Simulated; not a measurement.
Single-point calculation of SnPt3

The run: single-point calculation of SnPt3 (Pm-3m, 4 atoms in the cell). Method and program: DFT, PBE, plane waves, PAW, no spin polarisation.

The structure derives from an entry of the Crystallography Open Database. Some settings of this run were made unusual or wrong on purpose.

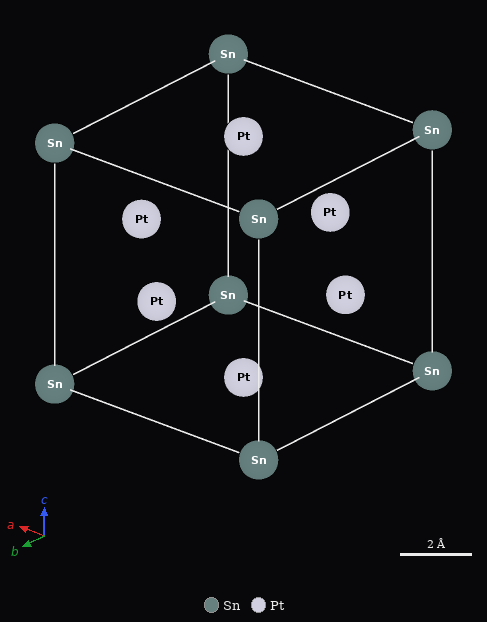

Figure 1. The input geometry (ball-and-stick view of the cell of the calculation, seen at an oblique angle). An atom can appear more than once, as a periodic image.

Input file
```yaml
crystal:
  lattice:
    - [7.5589044, 0.0, 0.0]
    - [0.0, 7.5589044, 0.0]
    - [0.0, 0.0, 7.5589044]
  atoms:
    - { symbol: Sn, position: [0.0, 0.0, 0.0] }
    - { symbol: Pt, position: [0.0, 0.5, 0.5] }
    - { symbol: Pt, position: [0.5, 0.0, 0.5] }
    - { symbol: Pt, position: [0.5, 0.5, 0.0] }
basis:
  ecutwfc: 420
  ecutrho_ratio: 4
kpoints:
  mp_grid: { grid: [8, 8, 8] }
hamiltonian:
  xc: pbe
scf:
  occupations: { method: gaussian, width: 0.05 }
  max_iter: 50
output:
  forces: true
  stress: true
```

Machine: 4 threads of Arm Neoverse V2, 112 GiB of memory available, shared host.

Launched with:
```bash
dft run input.yaml --threads 4 --pin off --max-ram 9216MiB --backend cpu --events-out ev --progress --plain --runs-dir out
```

What the program printed
```
Engine: dft, aarch64-unknown-linux-gnu
Pseudopotentials: kind: paw
Pseudopotential: Sn, paw, valence charge 14, recommended cutoff 420 eV (normal), Sn.paw
Pseudopotential: Pt, paw, valence charge 18, recommended cutoff 420 eV (normal), Pt.paw
Functional definition: PBE
  parameter kappa = 0.804
  parameter beta = 0.06672455060314922
  exchange = pbe_x(kappa = kappa, mu = beta*pi^2/3)
  correlation = pbe_c(beta = beta)
Crystal: 4 atoms, lattice volume = 431.893 Å³
Basis set: ecut = 420 eV, 8385 PW (Γ), exchange–correlation on 108×108×108 points (8 copies of the dense FFT grid, shifted against one another)
Bands: 40, of which v1, the nominal top of the filled ones, is band 34 counted from 1 (33 counted from 0)
Symmetry: 48 space group operations
Space group: Pm-3m (ITA 221), of the structure as read, at distance tolerance 7.6e-5 Å
k-points: 35 of 512
Non-local potential: Sn, projectors of the file, l = 0: 2, l = 1: 2, l = 2: 2, l = 3: 2
Non-local potential: Pt, projectors of the file, l = 0: 3, l = 1: 2, l = 2: 2, l = 3: 1
PAW form: soft (Blöchl's): semilocal exchange-correlation on the pseudo side does not see the compensation charge
PAW one-centre angular grid: Sn, 590 points (default); XC on 64 Gauss nodes
PAW one-centre angular grid: Pt, 590 points (default); XC on 64 Gauss nodes
Initial density: superposition of atomic densities (neutral atoms: chi_scale 0, normalization atom), corrected by the library's trained network
Initial wavefunctions: pseudopotential atomic-orbital guess
Functional: x = pbe(κ = 0.804, μ = 0.2195149727645171), c = pbe(β = 0.06672455060314922)
SCF iter   1: F=—  HF=-43576.505656 eV  |F-HF|=—  |Δ(HF+E_count)|=         —  Δρ=2.28e-2  dr2=1.15e1  ethr=1.77e-3  ⟨swp⟩=6.3  Hψ=4779  notcnv=0
preconditioner: auto → LDOS  [metal: Δε(μ)=0.008 eV  Ē_g=2.161 eV  σ=0.050 eV  W_gap=0.09  n_scr=56 (ndim 8)  ℏωp=10.4 eV  f_vac=0.511  D(μ)=7.43/eV (n_scr^D=32)  β→1.0]
SCF iter   2: F=—  HF=-43594.578573 eV  |F-HF|=—  |Δ(HF+E_count)|=    1.81e1  Δρ=1.18e-1  dr2=1.70e2  ethr=1.77e-3  ⟨swp⟩=4.9  Hψ=4370  notcnv=0  defer=18  recentre
SCF iter   3: F=—  HF=-43574.984024 eV  |F-HF|=—  |Δ(HF+E_count)|=    1.96e1  Δρ=1.87e-2  dr2=5.73e0  ethr=1.77e-3  ⟨swp⟩=4.0  Hψ=3854  notcnv=0
SCF iter   4: F=—  HF=-43574.256395 eV  |F-HF|=—  |Δ(HF+E_count)|=   7.28e-1  Δρ=7.54e-3  dr2=7.69e-1  ethr=1.77e-3  ⟨swp⟩=3.0  Hψ=2518  notcnv=0  defer=14
SCF iter   5: F=—  HF=-43574.326550 eV  |F-HF|=—  |Δ(HF+E_count)|=   7.02e-2  Δρ=8.25e-3  dr2=1.52e0  ethr=1.13e-3  ⟨swp⟩=2.8  Hψ=1873  notcnv=0  defer=2
SCF iter   6: F=—  HF=-43574.328692 eV  |F-HF|=—  |Δ(HF+E_count)|=   2.14e-3  Δρ=1.50e-2  dr2=4.42e0  ethr=1.13e-3  ⟨swp⟩=2.7  Hψ=1764  notcnv=0  recentre
SCF iter   7: F=—  HF=-43574.331071 eV  |F-HF|=—  |Δ(HF+E_count)|=   2.38e-3  Δρ=1.47e-2  dr2=4.68e0  ethr=1.13e-3  ⟨swp⟩=1.5  Hψ=1697  notcnv=0
SCF iter   8: F=—  HF=-43574.255765 eV  |F-HF|=—  |Δ(HF+E_count)|=   7.53e-2  Δρ=4.60e-3  dr2=5.01e-1  ethr=1.13e-3  ⟨swp⟩=2.1  Hψ=1490  notcnv=0
SCF iter   9: F=—  HF=-43574.240458 eV  |F-HF|=—  |Δ(HF+E_count)|=   1.53e-2  Δρ=3.48e-3  dr2=2.36e-1  ethr=7.37e-4  ⟨swp⟩=1.1  Hψ=1688  notcnv=0  defer=4
SCF iter  10: F=—  HF=-43574.232431 eV  |F-HF|=—  |Δ(HF+E_count)|=   8.03e-3  Δρ=1.43e-3  dr2=4.09e-2  ethr=3.48e-4  ⟨swp⟩=1.0  Hψ=1386  notcnv=0  defer=10
SCF iter  11: F=—  HF=-43574.230911 eV  |F-HF|=—  |Δ(HF+E_count)|=   1.52e-3  Δρ=2.23e-4  dr2=8.25e-4  ethr=6.01e-5  ⟨swp⟩=1.0  Hψ=1385  notcnv=0  defer=14
SCF iter  12: F=—  HF=-43574.230912 eV  |F-HF|=—  |Δ(HF+E_count)|=   8.81e-7  Δρ=1.71e-4  dr2=1.25e-4  ethr=1.21e-6  ⟨swp⟩=1.0  Hψ=1385  notcnv=0  defer=14
SCF iter  13: F=—  HF=-43574.231162 eV  |F-HF|=—  |Δ(HF+E_count)|=   2.50e-4  Δρ=4.96e-5  dr2=2.21e-5  ethr=1.84e-7  ⟨swp⟩=1.0  Hψ=1385  notcnv=0  defer=14
SCF iter  14: F=-43574.231162 eV  HF=-43574.231162 eV  |F-HF|=6.68e-8  |Δ(HF+E_count)|=   6.23e-7  Δρ=7.44e-6  dr2=2.19e-7  ethr=6.35e-10  ⟨swp⟩=4.0  Hψ=5211  notcnv=0
SCF 1 converged in 14 iterations: F = -43574.231162 eV  dr2 = 2.19e-7
  greatest PAW one-centre occupation: 1.000 electrons in one spin orbital (limit 2), on the Pt atom at site 1 (counted from 0), in its partial waves of l = 0
```

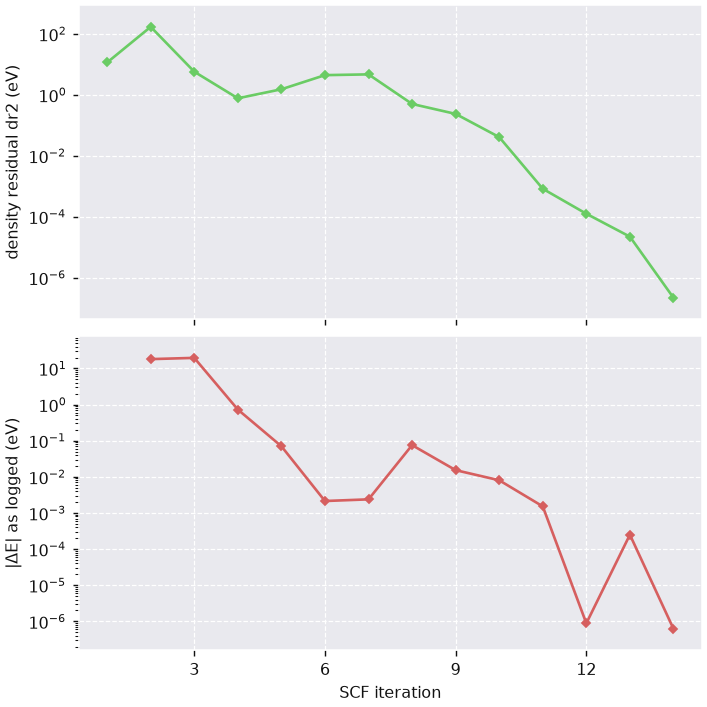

Figure 2. Convergence of the self-consistent field: density residual dr2 and size of the energy change against the SCF iteration. The residual falls unevenly and jumps up by a factor of two or more 2 times on the way down.

```
SCF converged after 14 iterations
Free energy (F): -43574.231162 eV
Harris-Foulkes:  -43574.231162 eV  (|F-HF|=6.68e-8)
Internal energy: -43574.183000 eV  (E = F + TS)
E sigma→0 (E₀):  -43574.207081 eV
Entropy (-TS):   -0.048161 eV (-12.040 meV/atom)
Fermi energy:    -1.191460 eV
--- Per-component energies (eV) ---
  E_band       = -1796.516521
  E_kinetic    = 2096.063323
  E_local      = -12782.946158  (includes V_loc(G=0)·N_el)
  E_nonlocal   = 582.169835
  E_hartree    = 5251.328103
  E_xc         = -1147.310613
  E_vxc        = -974.603886  (∫ρ·V_xc dr)
  E_paw        = -32499.393980  (= ΣΔE_a)
  E_vpaw       = -1219.872322  (= ΣTr[D̂ρ^β])
  E_aug_tail   = 0.000608  (compensation charges beyond the density's cutoff)
  E_ewald      = -5074.094119
  E_smearing   = -0.048161  (= −TS)
  E_closure    = -0.000000  (closes the sum)
  Σ components = -43574.231162   (vs F -43574.231162, Δ=0.00e0)
--- Forces (eV/Å), atoms counted from 1 ---
  atom   1  Sn    -0.00000000     0.00000000     0.00000000
  atom   2  Pt     0.00000000     0.00000000    -0.00000000
  atom   3  Pt     0.00000000    -0.00000000    -0.00000000
  atom   4  Pt     0.00000000    -0.00000000     0.00000000
  max |Σ_I F_I| component: 4.45e-28 eV/Å
--- Stress (GPa, compression-positive) ---
       -1.696841      -0.000000       0.000000
       -0.000000      -1.696841       0.000000
        0.000000       0.000000      -1.696841
  P = ⅓ Tr σ = -1.6968 GPa (-16.968 kbar)
```

Outcome

```tsv
quantity	value
outcome	converged
space group (tolerance 0.01 Å)	Pm-3m (221)
electrons treated	68
free energy	−43574.2312 eV
Fermi energy	−1.191 eV
pressure	−1.70 GPa
largest force (length of the vector)	under 0.001 eV/Å
wall time	11 s (CPU time 42 s)
peak memory	0.99 GiB
```

The input was spoiled on purpose: a lattice typed in bohr (`crystal.lattice`). Numbers in bohr are read as ångström, so the cell is 1.89 times too large and the atoms hardly bond. The program still converged, but the numbers can't be taken as results for the intended system.
